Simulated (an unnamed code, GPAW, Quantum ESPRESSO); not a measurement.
# Bands by layer and vacuum level of bilayer T-TaS2, part 4 of 7

How far below the vacuum do the levels of bilayer T-TaS2 lie, and where along the normal do they sit? The plain 1×1 cell leaves out the charge-density wave that the real sheet forms. Spin–orbit coupling is left out of the bands unless a step names it.

unnamed code, Quantum ESPRESSO 7.5 and GPAW 26.7.0; DFT, PBEsol, plane-wave PAW, default files, scalar-relativistic (the session's first sound run).

So far, work function, upper face (eV): step 3 (relaxing the atoms, PBEsol) 5.12; step 4 (layer-resolved bands, DOS and potential, PBEsol) 5.15; step 6 (Quantum ESPRESSO: planar potential) 5.15.

## Step 7: Projected DOS and spectra

Level of this step: DFT, PBEsol, plane waves, ultrasoft GBRV pseudopotentials, scalar-relativistic (Quantum ESPRESSO).

projwfc.x splits the states by atom and shell, which the spectra need, since each shell has its own cross section.

projwfc.in

```
&projwfc
  prefix = 'pes'
  outdir = './tmp'
  filpdos = 'pes'
  ngauss = 0
  degauss = 0.00882
  DeltaE = 0.05
  Emin = -27.39
  Emax = 14.61
/
```

Started as:

```bash
OMP_NUM_THREADS=1 mpirun -n 8 projwfc.x -in projwfc.in > projwfc.out
```

The log of the run:

```text
[banner, memory and clock lines left out]
Program PROJWFC v.7.5 starts

          URL

     ./tmp/pes.save/

     IMPORTANT: XC functional enforced from input :
     Exchange-correlation= PBESOL
                           (   1   4  10   8   0   0   0)
     Any further DFT definition will be discarded
     Please, verify this is what you really want

     negative rho (up, down):  1.965E-01 0.000E+00

     Gaussian broadening (read from input): ngauss,degauss=   0    0.008820

     Calling projwave ....
     one sub-group per band group will be used

     linear algebra parallelized on   4 procs

  Problem Sizes
  natomwfc =           42
  nx       =           21
  nbnd     =           33
  nkstot   =           19
  npwx     =          870
  nkb      =          122

     Atomic states used for projection
     (read from pseudopotential files):

     state #   1: atom   1 (S  ), wfc  1 (l=0 m= 1)
     state #   2: atom   1 (S  ), wfc  2 (l=1 m= 1)
     state #   3: atom   1 (S  ), wfc  2 (l=1 m= 2)
     state #   4: atom   1 (S  ), wfc  2 (l=1 m= 3)
     state #   5: atom   2 (Ta ), wfc  1 (l=0 m= 1)
     state #   6: atom   2 (Ta ), wfc  2 (l=1 m= 1)
     state #   7: atom   2 (Ta ), wfc  2 (l=1 m= 2)
     state #   8: atom   2 (Ta ), wfc  2 (l=1 m= 3)
     state #   9: atom   2 (Ta ), wfc  3 (l=2 m= 1)
     state #  10: atom   2 (Ta ), wfc  3 (l=2 m= 2)
     state #  11: atom   2 (Ta ), wfc  3 (l=2 m= 3)
     state #  12: atom   2 (Ta ), wfc  3 (l=2 m= 4)
     state #  13: atom   2 (Ta ), wfc  3 (l=2 m= 5)
     state #  14: atom   2 (Ta ), wfc  4 (l=0 m= 1)
     state #  15: atom   2 (Ta ), wfc  5 (l=1 m= 1)
     state #  16: atom   2 (Ta ), wfc  5 (l=1 m= 2)
     state #  17: atom   2 (Ta ), wfc  5 (l=1 m= 3)
     state #  18: atom   3 (S  ), wfc  1 (l=0 m= 1)
     state #  19: atom   3 (S  ), wfc  2 (l=1 m= 1)
     state #  20: atom   3 (S  ), wfc  2 (l=1 m= 2)
     state #  21: atom   3 (S  ), wfc  2 (l=1 m= 3)
     state #  22: atom   4 (S  ), wfc  1 (l=0 m= 1)
     state #  23: atom   4 (S  ), wfc  2 (l=1 m= 1)
     state #  24: atom   4 (S  ), wfc  2 (l=1 m= 2)
     state #  25: atom   4 (S  ), wfc  2 (l=1 m= 3)
     state #  26: atom   5 (Ta ), wfc  1 (l=0 m= 1)
     state #  27: atom   5 (Ta ), wfc  2 (l=1 m= 1)
     state #  28: atom   5 (Ta ), wfc  2 (l=1 m= 2)
     state #  29: atom   5 (Ta ), wfc  2 (l=1 m= 3)
     state #  30: atom   5 (Ta ), wfc  3 (l=2 m= 1)
     state #  31: atom   5 (Ta ), wfc  3 (l=2 m= 2)
     state #  32: atom   5 (Ta ), wfc  3 (l=2 m= 3)
     state #  33: atom   5 (Ta ), wfc  3 (l=2 m= 4)
     state #  34: atom   5 (Ta ), wfc  3 (l=2 m= 5)
     state #  35: atom   5 (Ta ), wfc  4 (l=0 m= 1)
     state #  36: atom   5 (Ta ), wfc  5 (l=1 m= 1)
     state #  37: atom   5 (Ta ), wfc  5 (l=1 m= 2)
     state #  38: atom   5 (Ta ), wfc  5 (l=1 m= 3)
     state #  39: atom   6 (S  ), wfc  1 (l=0 m= 1)
     state #  40: atom   6 (S  ), wfc  2 (l=1 m= 1)
     state #  41: atom   6 (S  ), wfc  2 (l=1 m= 2)
     state #  42: atom   6 (S  ), wfc  2 (l=1 m= 3)

 k =   0.0000000000  0.0000000000  0.0000000000
==== e(   1) =   -66.09878 eV ====
     psi = 0.486*[#   5]+0.486*[#  26]+0.004*[#  19]+0.004*[#  23]+0.004*[#   2]
          +0.004*[#  40]+0.003*[#  14]+0.003*[#  35]+0.002*[#   9]+0.002*[#  30]

    |psi|^2 = 1.000
==== e(   2) =   -66.09878 eV ====
     psi = 0.487*[#   5]+0.487*[#  26]+0.004*[#   2]+0.003*[#  14]+0.003*[#  35]
          +0.004*[#  40]+0.003*[#  19]+0.003*[#  23]+0.001*[#   9]+0.001*[#  30]

    |psi|^2 = 1.000
==== e(   3) =   -32.56325 eV ====
     psi = 0.488*[#   6]+0.488*[#  27]+0.004*[#  15]+0.004*[#  36]+0.002*[#  18]
          +0.002*[#  22]+0.002*[#   1]+0.002*[#  39]+0.002*[#  19]+0.002*[#  23]
          +0.002*[#   2]+0.002*[#  40]
    |psi|^2 = 1.000
==== e(   4) =   -32.56306 eV ====
     psi = 0.488*[#   6]+0.488*[#  27]+0.004*[#  15]+0.004*[#  36]+0.002*[#   1]
          +0.002*[#  18]+0.002*[#  22]+0.002*[#  39]+0.002*[#   2]+0.002*[#  40]
          +0.001*[#  19]+0.001*[#  23]
    |psi|^2 = 1.000
==== e(   5) =   -32.50747 eV ====
     psi = 0.244*[#   7]+0.244*[#   8]+0.244*[#  28]+0.244*[#  29]+0.005*[#  16]
          +0.005*[#  17]+0.005*[#  37]+0.005*[#  38]
    |psi|^2 = 1.000
==== e(   6) =   -32.50747 eV ====
     psi = 0.244*[#   7]+0.244*[#   8]+0.244*[#  28]+0.244*[#  29]+0.005*[#  16]
          +0.005*[#  17]+0.005*[#  37]+0.005*[#  38]
    |psi|^2 = 1.000
==== e(   7) =   -32.50733 eV ====
     psi = 0.244*[#   7]+0.244*[#   8]+0.244*[#  28]+0.244*[#  29]+0.005*[#  16]
          +0.005*[#  17]+0.005*[#  37]+0.005*[#  38]
    |psi|^2 = 1.000
==== e(   8) =   -32.50733 eV ====
     psi = 0.244*[#   7]+0.244*[#   8]+0.244*[#  28]+0.244*[#  29]+0.005*[#  16]
          +0.005*[#  17]+0.005*[#  37]+0.005*[#  38]
    |psi|^2 = 1.000
==== e(   9) =   -12.38384 eV ====
     psi = 0.202*[#  14]+0.202*[#  35]+0.174*[#  18]+0.174*[#  22]+0.103*[#   1]
          +0.103*[#  39]+0.010*[#  15]+0.010*[#  36]+0.006*[#   5]+0.006*[#  26]
          +0.004*[#   2]+0.004*[#  40]
    |psi|^2 = 0.999
==== e(  10) =   -12.11712 eV ====
     psi = 0.197*[#  14]+0.197*[#  35]+0.150*[#   1]+0.150*[#  39]+0.125*[#  18]
          +0.125*[#  22]+0.011*[#  19]+0.011*[#  23]+0.007*[#   5]+0.007*[#  26]
          +0.005*[#   2]+0.005*[#  40]+0.004*[#  15]+0.004*[#  36]
    |psi|^2 = 0.999
==== e(  11) =   -10.87230 eV ====
     psi = 0.197*[#  15]+0.197*[#  36]+0.189*[#   1]+0.189*[#  39]+0.098*[#  18]
          +0.098*[#  22]+0.008*[#   6]+0.008*[#  27]+0.006*[#  14]+0.006*[#  35]
          +0.001*[#   2]+0.001*[#  40]
    |psi|^2 = 0.999
==== e(  12) =   -10.48650 eV ====
     psi = 0.181*[#  18]+0.181*[#  22]+0.165*[#  15]+0.165*[#  36]+0.140*[#   1]
          +0.140*[#  39]+0.009*[#   6]+0.009*[#  27]+0.002*[#  19]+0.002*[#  23]
          +0.001*[#  14]+0.001*[#  35]
    |psi|^2 = 0.999
==== e(  13) =    -4.24772 eV ====
     psi = 0.202*[#  19]+0.202*[#  23]+0.139*[#   9]+0.139*[#  30]+0.087*[#   2]
          +0.087*[#  40]+0.031*[#   1]+0.031*[#  39]+0.020*[#  14]+0.020*[#  35]
          +0.009*[#  18]+0.009*[#  22]+0.007*[#   5]+0.007*[#  26]
    |psi|^2 = 0.994
==== e(  14) =    -3.34830 eV ====
     psi = 0.171*[#   9]+0.171*[#  30]+0.162*[#   2]+0.162*[#  40]+0.070*[#  19]
          +0.070*[#  23]+0.042*[#  18]+0.042*[#  22]+0.023*[#   1]+0.023*[#  39]
          +0.019*[#  14]+0.019*[#  35]+0.007*[#   5]+0.007*[#  26]+0.002*[#  15]
          +0.002*[#  36]
    |psi|^2 = 0.991
==== e(  15) =    -1.21982 eV ====
     psi = 0.106*[#  12]+0.106*[#  13]+0.106*[#  33]+0.106*[#  34]+0.060*[#  20]
          +0.060*[#  21]+0.060*[#  24]+0.060*[#  25]+0.051*[#   3]+0.051*[#   4]
          +0.051*[#  41]+0.051*[#  42]+0.031*[#  10]+0.031*[#  11]+0.031*[#  31]
[...]
+0.003*[#  37]+0.003*[#  38]
[...]
+0.003*[#  37]+0.003*[#  38]
[...]
+0.003*[#  37]+0.003*[#  38]
[...]
+0.003*[#  37]+0.003*[#  38]
[...]
+0.002*[#  25]
[...]
+0.002*[#  25]
[...]
+0.002*[#  42]
[...]
+0.002*[#  42]
[...]
+0.006*[#   1]+0.006*[#  39]+0.004*[#  15]+0.004*[#  36]
[...]
+0.050*[#  34]
[...]
+0.050*[#  34]
[...]
+0.053*[#  32]
[...]
k =   0.0000000000  0.0962250449  0.0000000000
[...]
+0.001*[#   9]+0.001*[#  30]
[...]
+0.001*[#   9]+0.001*[#  30]+0.001*[#  14]+0.001*[#  35]
[...]
+0.001*[#  23]+0.001*[#  40]
[...]
+0.001*[#  23]+0.001*[#  40]
[...]
+0.005*[#  17]+0.005*[#  37]+0.005*[#  38]
[...]
+0.005*[#  17]+0.005*[#  37]+0.005*[#  38]
[...]
+0.003*[#  40]
[...]
+0.005*[#  40]+0.004*[#  15]+0.004*[#  36]
[...]
+0.001*[#  40]
[...]
+0.001*[#  35]
[...]
+0.001*[#  36]
[...]
+0.008*[#   2]+0.008*[#  40]+0.004*[#   9]+0.004*[#  30]
[...]
+0.002*[#  11]+0.002*[#  31]+0.002*[#  32]
[...]
+0.002*[#  36]+0.002*[#   1]+0.002*[#  39]
[...]
+0.002*[#  37]+0.002*[#  38]
[...]
+0.002*[#  37]+0.002*[#  38]
[...]
+0.001*[#  37]+0.001*[#  38]
[...]
+0.005*[#  35]+0.003*[#   1]+0.003*[#  39]
[...]
+0.025*[#  41]+0.025*[#  42]+0.001*[#  14]+0.001*[#  35]
[...]
+0.005*[#  36]+0.003*[#  14]+0.003*[#  35]
[...]
+0.001*[#  17]+0.001*[#  37]+0.001*[#  38]+0.001*[#  40]
[...]
+0.015*[#  18]+0.015*[#  22]+0.002*[#  19]+0.002*[#  23]
[...]
k =   0.0000000000  0.1924500897  0.0000000000
[...]
+0.004*[#  35]+0.001*[#   6]+0.001*[#  27]
[...]
+0.005*[#  17]+0.005*[#  37]+0.005*[#  38]
[...]
+0.005*[#  17]+0.005*[#  37]+0.005*[#  38]
[...]
+0.001*[#   3]+0.001*[#   4]+0.001*[#  41]+0.001*[#  42]
[...]
+0.001*[#  17]+0.001*[#  37]+0.001*[#  38]+0.002*[#  40]
[...]
+0.003*[#  34]+0.003*[#  19]+0.003*[#  23]
[...]
+0.001*[#  11]+0.001*[#  31]+0.001*[#  32]
[...]
+0.002*[#   1]+0.002*[#  39]+0.001*[#  14]+0.001*[#  35]
[...]
+0.002*[#  38]+0.002*[#  39]+0.001*[#  14]+0.001*[#  35]
[...]
+0.001*[#  38]+0.001*[#  39]+0.001*[#  14]+0.001*[#  35]
[...]
+0.002*[#   1]+0.002*[#  15]+0.002*[#  36]+0.002*[#  39]
[...]
+0.002*[#  37]+0.002*[#  38]+0.001*[#  14]+0.001*[#  35]
[...]
k =   0.0000000000  0.2886751346  0.0000000000
[...]
k =   0.0000000000  0.3849001794  0.0000000000
[...]
k =   0.0000000000  0.4811252243  0.0000000000
[...]
k =   0.0000000000 -0.5773502691  0.0000000000
[...]
+0.001*[#  18]+0.001*[#  22]
[...]
k =   0.0833333333  0.1443375673  0.0000000000
[...]
+0.001*[#  23]+0.001*[#  40]
[...]
+0.001*[#  19]+0.001*[#  23]
[...]
[... cut ...]
40]
[...]
+0.001*[#  15]+0.001*[#  35]+0.001*[#  36]
[...]
+0.007*[#  15]+0.007*[#  36]+0.006*[#  18]+0.006*[#  22]
[...]
+0.003*[#   1]+0.003*[#  39]
[...]
+0.002*[#  15]+0.002*[#  36]
[...]
+0.001*[#   2]+0.001*[#  40]
[...]
+0.002*[#   5]+0.002*[#  26]+0.001*[#  15]+0.001*[#  36]
[...]
k =   0.1666666667  0.3849001794  0.0000000000
[...]
+0.001*[#  42]
[...]
+0.001*[#  37]+0.001*[#  38]+0.001*[#  39]
[...]
+0.001*[#  38]+0.001*[#   1]+0.001*[#  39]
[...]
+0.003*[#  17]+0.003*[#  37]+0.003*[#  38]
[...]
+0.003*[#  17]+0.003*[#  37]+0.003*[#  38]
[...]
+0.001*[#   3]+0.001*[#   4]+0.001*[#  41]+0.001*[#  42]
[...]
+0.001*[#  41]+0.001*[#  42]
[...]
+0.003*[#  23]+0.003*[#  35]+0.001*[#   6]+0.001*[#  27]
[...]
+0.001*[#  26]
[...]
+0.002*[#  26]
[...]
+0.002*[#  26]
[...]
+0.002*[#  29]+0.002*[#  15]+0.002*[#  36]
[...]
+0.001*[#   8]+0.001*[#  28]+0.001*[#  29]
[...]
+0.002*[#   9]+0.002*[#  18]+0.002*[#  22]+0.002*[#  30]
[...]
+0.001*[#  29]
[...]
+0.005*[#  18]+0.005*[#  22]+0.002*[#  15]+0.002*[#  36]
[...]
+0.002*[#   1]+0.002*[#  39]
[...]
+0.001*[#  38]
    |psi|^2 = 0.994
==== e(  24) =     0.40403 eV ====
     psi = 0.108*[#   2]+0.108*[#  40]+0.084*[#  19]+0.084*[#  23]+0.074*[#  20]
[...]
|psi|^2 = 0.991
==== e(  25) =     2.79679 eV ====
     psi = 0.093*[#   9]+0.093*[#  30]+0.080*[#  12]+0.080*[#  13]+0.080*[#  33]
[...]
+0.001*[#  22]
    |psi|^2 = 0.967
==== e(  26) =     3.02634 eV ====
     psi = 0.153*[#   9]+0.153*[#  30]+0.066*[#  12]+0.066*[#  13]+0.066*[#  33]
[...]
+0.013*[#  24]+0.013*[#  25]+0.001*[#  18]+0.001*[#  22]
    |psi|^2 = 0.977
==== e(  27) =     3.60848 eV ====
     psi = 0.109*[#  12]+0.109*[#  13]+0.109*[#  33]+0.109*[#  34]+0.071*[#   9]
[...]
|psi|^2 = 0.965
==== e(  28) =     4.01175 eV ====
     psi = 0.101*[#  12]+0.101*[#  13]+0.101*[#  33]+0.101*[#  34]+0.038*[#   3]
[...]
+0.001*[#  36]
    |psi|^2 = 0.976
==== e(  29) =     5.50050 eV ====
     psi = 0.133*[#  12]+0.133*[#  13]+0.133*[#  33]+0.133*[#  34]+0.129*[#   9]
[...]
+0.012*[#  42]+0.003*[#  19]+0.003*[#  23]+0.002*[#   2]+0.002*[#  40]
          +0.002*[#  16]+0.002*[#  17]+0.002*[#  37]+0.002*[#  38]
    |psi|^2 = 0.959
==== e(  30) =     5.59860 eV ====
     psi = 0.146*[#   9]+0.146*[#  30]+0.129*[#  12]+0.129*[#  13]+0.129*[#  33]
          +0.129*[#  34]+0.023*[#  14]+0.023*[#  35]+0.013*[#   3]+0.013*[#   4]
          +0.013*[#  41]+0.013*[#  42]+0.010*[#  20]+0.010*[#  21]+0.010*[#  24]
          +0.010*[#  25]+0.005*[#   2]+0.005*[#  40]+0.004*[#  19]+0.004*[#  23]
          +0.003*[#  10]+0.003*[#  11]+0.003*[#  31]+0.003*[#  32]+0.001*[#  16]
          +0.001*[#  17]+0.001*[#  37]+0.001*[#  38]
    |psi|^2 = 0.981
==== e(  31) =     5.82305 eV ====
     psi = 0.124*[#  10]+0.124*[#  11]+0.124*[#  31]+0.124*[#  32]+0.032*[#   3]
          +0.032*[#   4]+0.032*[#  41]+0.032*[#  42]+0.025*[#   9]+0.025*[#  30]
          +0.022*[#  20]+0.022*[#  21]+0.022*[#  24]+0.022*[#  25]+0.012*[#   2]
          +0.012*[#  40]+0.011*[#  18]+0.011*[#  22]+0.010*[#   1]+0.010*[#  39]
          +0.009*[#  16]+0.009*[#  17]+0.009*[#  37]+0.009*[#  38]+0.
```

This step gave:

| Property | Result |
| --- | --- |
| share of occupied states in no projected shell | 0.0075 of the occupied states in the window |
| DOS at the Fermi level | 2.656 states/eV/cell |

The DOS has structure finer than the step of the table below, so its rows give means over 1 eV, whole bins alone (the curve runs from -16.7 to 3.47 eV). Peaks (eV: height): total -13.0: 8.30, -5.4: 6.04, -3.7: 8.87, -2.6: 6.62; S 3p -5.4: 3.66, -4.6: 3.65, -3.9: 5.32, -2.6: 5.23; Ta 5d -3.7: 3.23, 0.3: 2.69, 2.5: 3.71, 3.0: 4.21; S 3s -13.0: 5.78; Ta 6p -13.0: 1.21, -5.1: 0.609, -2.6: 0.261.

Table of DOS by E, zero at the Fermi level; means over each step; values in states/eV/cell:

| E (eV) | total | S 3p | Ta 5d | S 3s | Ta 6p | Ta 6s |
| --- | --- | --- | --- | --- | --- | --- |
| -16 | 0 | 0 | 0 | 0 | 0 | 0 |
| -15 | 0.352 | 0.00681 | 6.7e-4 | 0.187 | 0.0462 | 0.111 |
| -14 | 1.46 | 0.0291 | 0.0569 | 0.824 | 0.339 | 0.210 |
| -13 | 6.00 | 0.0587 | 0.731 | 4.15 | 0.947 | 0.111 |
| -12 | 0.187 | 0.00126 | 0.00626 | 0.139 | 0.0403 | 5.5e-4 |
| -11 | 0 | 0 | 0 | 0 | 0 | 0 |
| -10 | 0 | 0 | 0 | 0 | 0 | 0 |
| -9 | 0 | 0 | 0 | 0 | 0 | 0 |
| -8 | 0 | 0 | 0 | 0 | 0 | 0 |
| -7 | 0.797 | 0.461 | 0.211 | 0.0218 | 0.00645 | 0.0901 |
| -6 | 3.08 | 1.82 | 0.753 | 0.128 | 0.119 | 0.234 |
| -5 | 5.17 | 3.17 | 1.27 | 0.177 | 0.405 | 0.109 |
| -4 | 6.41 | 3.84 | 2.07 | 0.202 | 0.180 | 0.0703 |
| -3 | 4.57 | 3.34 | 0.779 | 0.179 | 0.181 | 0.0563 |
| -2 | 3.57 | 2.88 | 0.463 | 0.0640 | 0.113 | 0.0205 |
| -1 | 1.29 | 0.575 | 0.642 | 0.0233 | 0.0146 | 0.0109 |
| 0 | 2.58 | 0.718 | 1.72 | 0.0279 | 0.0200 | 0.0198 |
| 1 | 2.68 | 0.888 | 1.66 | 0.0178 | 0.0248 | 0.0158 |
| 2 | 3.18 | 0.709 | 2.28 | 0.0319 | 0.0509 | 0.0276 |

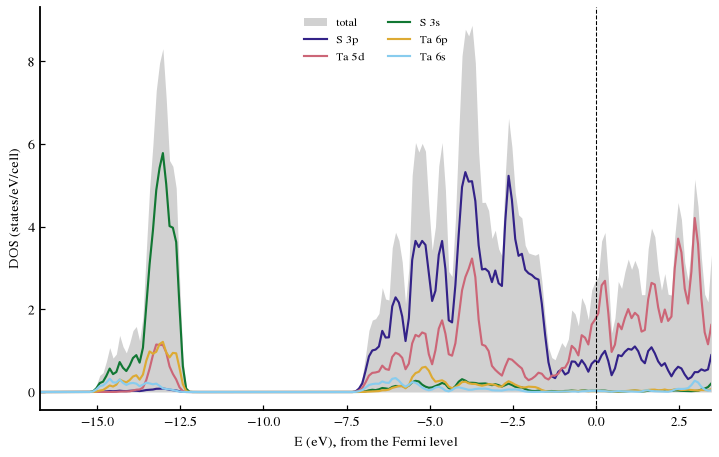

DOS against E.

(Part 4 of 7 ends here.)

[Logs are printed without paths, hosts, clocks, repeated set-up lines and the standing remarks that a program may print on its own settings, such as how far it seeks lower states.]

[Hosts, paths, dates, database ids (printed as entryN), source tags and the programs' standing remarks are cut or masked in the printed files.]

[Maps of the electrostatic potential energy from the unnamed code leave out the sawtooth potential of an applied field or a dipole correction, so their vacuum need not be flat; work functions include it.]
